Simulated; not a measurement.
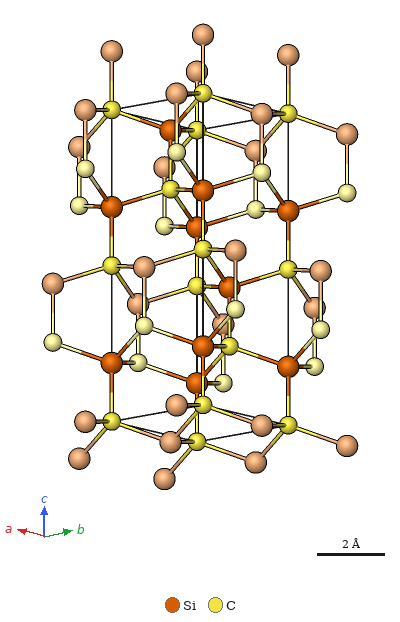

The input geometry (ball-and-stick view of the cell of the calculation, seen at an oblique angle; neighbours outside the cell are drawn fainter). Near neighbours in the crystal (not all of them lie inside the picture): Si has 4 C at 1.88 to 1.89 Å; C has 4 Si at 1.88 to 1.89 Å.

## Run report: SiC, single-point calculation

SiC (8 atoms in the cell), computed with DFT HSE06, scalar-relativistic, plane waves, PAW, no spin polarisation (unnamed code).

The structure derives from a Materials Project entry.

Input file:
```yaml
crystal:
  lattice:
    - [3.07569415, 0.0, 0.0]
    - [-1.53784707, 2.66362927, 0.0]
    - [0.0, 0.0, 10.07064648]
  atoms:
    - { symbol: Si, position: [0.66666667, 0.33333333, 0.93784198] }
    - { symbol: Si, position: [0.33333333, 0.66666667, 0.43784198] }
    - { symbol: Si, position: [0.0, 0.0, 0.68789438] }
    - { symbol: Si, position: [0.0, 0.0, 0.18789438] }
    - { symbol: C, position: [0.66666667, 0.33333333, 0.74980259] }
    - { symbol: C, position: [0.33333333, 0.66666667, 0.24980259] }
    - { symbol: C, position: [0.0, 0.0, 0.50046005] }
    - { symbol: C, position: [0.0, 0.0, 0.00046005] }
basis:
  ecutwfc: 420
kpoints:
  mp_grid: { grid: [6, 6, 2] }
hamiltonian:
  xc: hse06
scf:
  occupations: { method: gaussian, width: 0.1 }
output:
  forces: true
  stress: true
  eigenvalues: true
```

Hardware: 8 threads of Intel Xeon @ 2.50GHz (Skylake/Cascade Lake), 189 GiB of memory available, shared host.

Command:
```bash
dft run input.yaml --threads 8 --pin off --max-ram 20480MiB --backend cpu --events-out ev --progress --plain --runs-dir out
```

What the program printed:
```
Warning: output.stress: scf.convergence.dr2_threshold = 1e-7 eV (the SCF's general default) is looser than the 8e-10 eV advised for a printed stress (1e-10 eV for each atom of the cell: 8). What an SCF threshold leaves in a stress goes as its square root, and in the free energy as the threshold itself, and one threshold admits the most on a small cell: of the crystals measured, under no hybrid functional and no lock of the moments, on runs that ended without the residual-converged pass, on stresses that held no estimate of that error, the worst erred by over 100 MPa in a component at 1e-7 eV an atom and by under 5 at 1e-10. Set scf.convergence.dr2_threshold to 8e-10 eV or tighter. The threshold is an SCF's pass mark: one that does not reach it within its budget of iterations ends unconverged, or closes short of it on a stop that the run arms, and scf.convergence.dr2_threshold's page says what that costs each kind of run
Warning: output.stress: scf.exx.energy_threshold = 1e-6 eV is looser than the 8e-8 eV advised for a stress under a hybrid functional (1e-8 eV for each atom of the cell: 8). Every SCF of the exchange loop can meet its threshold on dr2 while the loop round them stops early: no threshold on dr2 bounds what that leaves in the stress. Set scf.exx.energy_threshold to 8e-8 eV or tighter. The threshold is the loop's pass mark: a loop that does not reach it within its budget of cycles ends unconverged, and scf.exx.energy_threshold's page has the law
Engine: dft, x86_64-unknown-linux-gnu
Pseudopotentials: kind: paw
Pseudopotential: Si, paw, valence charge 4, recommended cutoff 420 eV (normal), Si.paw
Pseudopotential: C, paw, valence charge 4, recommended cutoff 420 eV (normal), C.paw
Functional definition: HSE06
  parameter a = 0.25
  parameter omega = 0.11/bohr
  exchange = pbe_x - a*pbe_x_sr(omega) + a*exact_x_sr(omega)
  correlation = pbe_c
Crystal: 8 atoms, lattice volume = 82.504 Å³
Basis set: ecut = 420 eV, 1605 PW (Γ), exchange–correlation on 48×48×144 points (8 copies of the dense FFT grid, shifted against one another)
Bands: 24, of which v1, the nominal top of the filled ones, is band 16 counted from 1 (15 counted from 0)
Symmetry: 12 space group operations
Space group: P63mc (ITA 186), of the structure as read, at distance tolerance 4.4e-5 Å
k-points: 14 of 72
Non-local potential: Si, projectors of the file, l = 0: 2, l = 1: 2, l = 2: 2
Non-local potential: C, projectors of the file, l = 0: 2, l = 1: 2, l = 2: 1
PAW form: soft (Blöchl's): semilocal exchange-correlation on the pseudo side does not see the compensation charge
PAW frozen core: Si, regenerated for the run's functional, and the local potential with it (the file was generated under x = pbe(κ = 0.804, μ = 0.2195149727645171), c = pbe(β = 0.06672455060314922))
PAW frozen core: C, regenerated for the run's functional, and the local potential with it (the file was generated under x = pbe(κ = 0.804, μ = 0.2195149727645171), c = pbe(β = 0.06672455060314922))
PAW one-centre angular grid: Si, 110 points (default); XC on 64 Gauss nodes
PAW one-centre angular grid: C, 110 points (default); XC on 64 Gauss nodes
Initial density: superposition of atomic densities (neutral atoms: chi_scale 0, normalization atom), corrected by the library's trained network
Initial wavefunctions: pseudopotential atomic-orbital guess
Functional: x = pbe(κ = 0.804, μ = 0.2195149727645171), c = pbe(β = 0.06672455060314922), warm-up for x = pbe(κ = 0.804, μ = 0.2195149727645171) + 0.25 (exact − pbe) at short range (hse, ω = 0.20786987370883472 Å⁻¹), c = pbe(β = 0.06672455060314922); HSE06 as pw.x's `hse` composes it (authors' and Libxc's form: `xc: wpbeh`)
SCF iter   1: F=—  HF=-3548.589864 eV  |F-HF|=—  |Δ(HF+E_count)|=         —  Δρ=2.24e-3  dr2=3.98e-3  ethr=1.77e-3  ⟨swp⟩=10.3  Hψ=1851  notcnv=0
preconditioner: auto → none  [insulator: Δε(μ)=2.199 eV  Ē_g=11.972 eV  σ=0.100 eV  W_gap=1.00  n_scr=6 (ndim 8)  ℏωp=23.1 eV  f_vac=0.000  D(μ)=0.00/eV (n_scr^D=0)]
iter 2 solved again at ethr=9.18e-7 eV; its pass at ethr=1.24e-5 eV (dr2=2.94e-4 eV) is discarded
SCF iter   2: F=-3548.589965 eV  HF=-3548.589789 eV  |F-HF|=1.76e-4  |Δ(HF+E_count)|=   7.59e-5  Δρ=7.83e-4  dr2=2.89e-4  ethr=9.18e-7  ⟨swp⟩=2.5  Hψ=1357  notcnv=0
SCF 1 stopped early in 2 iterations: F = -3548.589965 eV  dr2 = 2.89e-4
  greatest PAW one-centre occupation: 0.645 electrons in one spin orbital (limit 2), on the C atom at site 5 (counted from 0), in its partial waves of l = 0
Initial density: handed on by an earlier stage of this run
Initial wavefunctions: those handed on with the density
Functional: x = pbe(κ = 0.804, μ = 0.2195149727645171) + 0.25 (exact − pbe) at short range (hse, ω = 0.20786987370883472 Å⁻¹), c = pbe(β = 0.06672455060314922); HSE06 as pw.x's `hse` composes it (authors' and Libxc's form: `xc: wpbeh`)
Exchange kernel: α = 0.2500, screened, ω = 0.2079 Å⁻¹, Wigner–Seitz truncation, v(0) = 1043.0521 eV·Å³, q-mesh 6×6×2, nearest image of the exchange supercell L = 18.45 Å, pair-density grid 15×15×48, without the augmentation charges, whose exchange is taken in its separable form by FFT convolution over the k-point mesh (sized by the pseudopotential files, 18×18×72 at the most), smooth part of the exact exchange by density-matrix convolution
Frozen-core exchange: fock
SCF iter   1: F=—  HF=-3551.153993 eV  |F-HF|=—  |Δ(HF+E_count)|=         —  Δρ=5.53e-3  dr2=1.51e-2  ethr=9.02e-6  ⟨swp⟩=7.8  Hψ=1666  notcnv=0
preconditioner: auto → none  [insulator: Δε(μ)=3.104 eV  Ē_g=13.752 eV  σ=0.100 eV  W_gap=1.00  n_scr=6 (ndim 8)  ℏωp=23.1 eV  f_vac=0.000  D(μ)=0.00/eV (n_scr^D=0)]
SCF iter   2: F=—  HF=-3551.147959 eV  |F-HF|=—  |Δ(HF+E_count)|=   6.03e-3  Δρ=2.50e-3  dr2=3.42e-3  ethr=9.02e-6  ⟨swp⟩=3.0  Hψ=704  notcnv=0
SCF iter   3: F=—  HF=-3551.156390 eV  |F-HF|=—  |Δ(HF+E_count)|=   8.43e-3  Δρ=6.38e-4  dr2=3.26e-4  ethr=7.93e-6  ⟨swp⟩=3.1  Hψ=728  notcnv=0
SCF iter   4: F=—  HF=-3551.156302 eV  |F-HF|=—  |Δ(HF+E_count)|=   8.78e-5  Δρ=1.88e-4  dr2=4.07e-5  ethr=9.11e-7  ⟨swp⟩=3.0  Hψ=766  notcnv=0
SCF iter   5: F=—  HF=-3551.156414 eV  |F-HF|=—  |Δ(HF+E_count)|=   1.12e-4  Δρ=1.15e-4  dr2=1.02e-5  ethr=9.04e-8  ⟨swp⟩=4.1  Hψ=977  notcnv=0
SCF iter   6: F=-3551.156411 eV  HF=-3551.156411 eV  |F-HF|=1.62e-8  |Δ(HF+E_count)|=   3.26e-6  Δρ=2.05e-5  dr2=8.21e-7  ethr=3.03e-8  ⟨swp⟩=2.4  Hψ=589  notcnv=0
SCF 2 stopped early in 6 iterations: F = -3551.156411 eV  dr2 = 8.21e-7
  Residual-converged pass: ⟨swp⟩=4.0  Hψ=957  notcnv=0  max |occ|·‖R‖ = 6.5e-6 eV (tolerance 6.7e-6 eV)  dr2=7.76e-7  dr2_onsite=4.98e-9  max |Δocc| = 1.3e-114
  greatest PAW one-centre occupation: 0.647 electrons in one spin orbital (limit 2), on the C atom at site 4 (counted from 0), in its partial waves of l = 0
hybrid outer 1: dexx = +1.076e-2 eV, tail = 1.01e-5 eV
Exchange kernel: α = 0.2500, screened, ω = 0.2079 Å⁻¹, Wigner–Seitz truncation, v(0) = 1043.0521 eV·Å³, q-mesh 6×6×2, nearest image of the exchange supercell L = 18.45 Å, pair-density grid 15×15×48, without the augmentation charges, whose exchange is taken in its separable form by FFT convolution over the k-point mesh (sized by the pseudopotential files, 18×18×72 at the most), smooth part of the exact exchange by density-matrix convolution
Frozen-core exchange: fock
SCF iter   1: F=—  HF=-3551.156324 eV  |F-HF|=—  |Δ(HF+E_count)|=         —  Δρ=1.70e-5  dr2=3.68e-7  ethr=1.58e-7  ⟨swp⟩=6.1  Hψ=1009  notcnv=0
preconditioner: auto → none  [insulator: Δε(μ)=3.141 eV  Ē_g=13.762 eV  σ=0.100 eV  W_gap=1.00  n_scr=6 (ndim 8)  ℏωp=23.1 eV  f_vac=0.000  D(μ)=0.00/eV (n_scr^D=0)]
SCF iter   2: F=—  HF=-3551.156324 eV  |F-HF|=—  |Δ(HF+E_count)|=   1.19e-8  Δρ=8.24e-6  dr2=3.93e-8  ethr=7.99e-10  ⟨swp⟩=3.0  Hψ=733  notcnv=0
SCF iter   3: F=—  HF=-3551.156324 eV  |F-HF|=—  |Δ(HF+E_count)|=   4.11e-8  Δρ=4.76e-6  dr2=5.41e-9  ethr=1.06e-10  ⟨swp⟩=4.6  Hψ=913  notcnv=0  defer=11
SCF iter   4: F=-3551.156324 eV  HF=-3551.156324 eV  |F-HF|=7.50e-10  |Δ(HF+E_count)|=   2.55e-9  Δρ=2.31e-6  dr2=1.30e-9  ethr=1.41e-11  ⟨swp⟩=2.6  Hψ=639  notcnv=0  defer=7
SCF 3 converged in 4 iterations: F = -3551.156324 eV  dr2 = 1.30e-9
  Residual-converged pass: ⟨swp⟩=3.0  Hψ=727  notcnv=0  max |occ|·‖R‖ = 8.5e-7 eV (tolerance 8.9e-7 eV)  dr2=1.31e-9  dr2_onsite=8.16e-11  max |Δocc| = 1.1e-116
  greatest PAW one-centre occupation: 0.647 electrons in one spin orbital (limit 2), on the C atom at site 5 (counted from 0), in its partial waves of l = 0
```

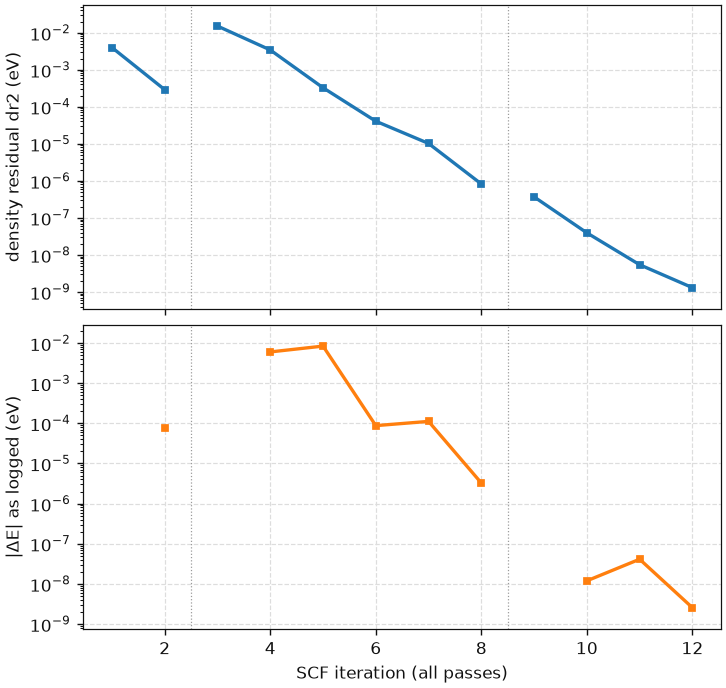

Convergence of the self-consistent field: density residual dr2 and size of the energy change against the SCF iteration. The run starts with a semilocal functional; after that each stretch between dotted lines is one SCF of the hybrid functional between two exact rebuilds of the exchange operator by the outer loop. Early passes are stopped at a loose threshold. The passes take 2, 6 and 4 iterations.

```
hybrid outer 2: dexx = +8.321e-8 eV, tail = 4.64e-9 eV, Δε = 6.99e-4 eV (about 1.70e-5 eV left of the loop's levels), ΔF = 1.55e-3 eV/Å (tail 1.40e-4)
hybrid SCF converged: 2 outer / 10 inner (+2 warm-up), last move |dexx| = 8.32e-8 eV, tail = 4.64e-9 eV
Stability not checked: this state was not tested for a lower state beside it, because the functional holds exact exchange (a hybrid, or Hartree-Fock), whose exchange loop this test does not read (fock_operator; see scf.lower_state_search)
Free energy (F): -3551.156324 eV
Frozen-core exchange: fock
Harris-Foulkes:  -3551.156324 eV  (|F-HF|=7.50e-10)
Internal energy: -3551.156324 eV  (E = F + TS)
E sigma→0 (E₀):  -3551.156324 eV
Fermi energy:    10.560196 eV
--- Per-component energies (eV) ---
  E_band       = 77.573926
  E_kinetic    = 543.640131
  E_local      = -414.166642  (includes V_loc(G=0)·N_el)
  E_nonlocal   = 202.349711
  E_hartree    = 129.344023
  E_xc         = -343.106735
  E_vxc        = -353.691888  (∫ρ·V_xc dr)
  E_exx        = -60.874495  (= α·E_x^exact, valence–valence)
  E_paw        = -2468.515724  (= ΣΔE_a)
  E_vpaw       = -37.496345  (= ΣTr[D̂ρ^β])
  E_aug_tail   = 0.000056  (compensation charges beyond the density's cutoff)
  E_ewald      = -1139.521310
  E_core_change = -0.305338  (= ΣΔE_core)
  E_smearing   = -0.000000  (= −TS)
  E_closure    = -0.000001  (closes the sum)
  Σ components = -3551.156324   (vs F -3551.156324, Δ=0.00e0)
--- Forces (eV/Å), atoms counted from 1 ---
  atom   1  Si     0.00000000     0.00000000     0.00373294
  atom   2  Si     0.00000000    -0.00000000     0.00373294
  atom   3  Si    -0.00000000    -0.00000000     0.01616443
  atom   4  Si     0.00000000     0.00000000     0.01616443
  atom   5  C      0.00000000     0.00000000    -0.00865202
  atom   6  C     -0.00000000    -0.00000000    -0.00865202
  atom   7  C     -0.00000000     0.00000000    -0.01123709
  atom   8  C      0.00000000    -0.00000000    -0.01123709
  max |Σ_I F_I| component: 1.65e-5 eV/Å
--- Stress (GPa, compression-positive) ---
       -0.628865       0.000000       0.000000
        0.000000      -0.628865       0.000000
        0.000000       0.000000      -0.967606
  P = ⅓ Tr σ = -0.7418 GPa (-7.418 kbar)
--- Band table (eV; the first three rows and the last of 14) ---
  k-point 0: bands = ["-8.0976", "-6.8148", "-6.7798", "-4.2407", "-0.4563", "4.1860", "4.2356", "7.6825", "7.6825", "8.1897", "8.1897", "8.3508", "8.3508", "8.9406", "8.9904", "8.9904", "15.2847", "15.8960", "16.5676", "16.5863", "17.2432", "17.2432", "17.2475", "17.2475"]
  k-point 1: bands = ["-7.7663", "-7.7663", "-5.3283", "-5.3283", "1.1832", "1.1832", "7.3201", "7.3201", "7.8411", "7.8411", "7.8411", "7.8411", "8.7643", "8.7643", "8.7643", "8.7643", "15.5042", "15.5042", "17.0483", "17.0483", "17.3314", "17.3314", "17.3314", "17.3314"]
  k-point 2: bands = ["-7.5756", "-6.3114", "-6.2737", "-3.8085", "0.0254", "4.1964", "4.2723", "5.4063", "6.3511", "6.5106", "6.8877", "7.3250", "7.6505", "7.7162", "8.5819", "8.7193", "14.8771", "15.6136", "15.9117", "17.0932", "17.4814", "17.7496", "17.9147", "18.0179"]
  k-point 13: bands = ["-3.1203", "-3.1203", "-3.0428", "-3.0428", "0.9311", "0.9311", "1.2565", "1.2565", "2.7258", "2.7258", "3.5188", "3.5188", "5.9988", "5.9988", "6.3183", "6.3183", "13.2010", "13.2010", "16.9241", "16.9241", "16.9524", "16.9524", "19.1909", "19.1909"]
```

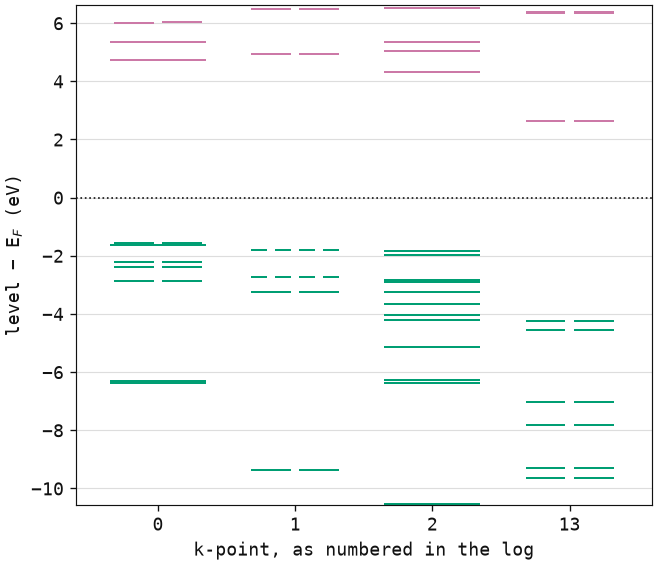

Kohn–Sham levels near the Fermi level (dotted) at the few k-points that the log prints; levels within 0.02 eV of each other stand side by side. Among these points the highest filled and lowest empty levels are 4.21 eV apart; the gap on the full mesh, 3.14 eV, has an edge at a point that isn't printed.

Key numbers:

```tsv
quantity	value
outcome	converged
space group (tolerance 0.01 Å)	P6₃mc (186)
electrons treated	32
free energy	−3551.1563 eV
Fermi energy	10.560 eV
gap on the k-point mesh	3.14 eV
pressure	−0.74 GPa
largest force (length of the vector)	0.016 eV/Å
wall time	62 s (CPU time 2.3 min)
peak memory	1.2 GiB
```

Notes:

The program warns: the exchange loop's threshold is looser than advised for the stress; the SCF threshold is looser than advised for the printed stress.
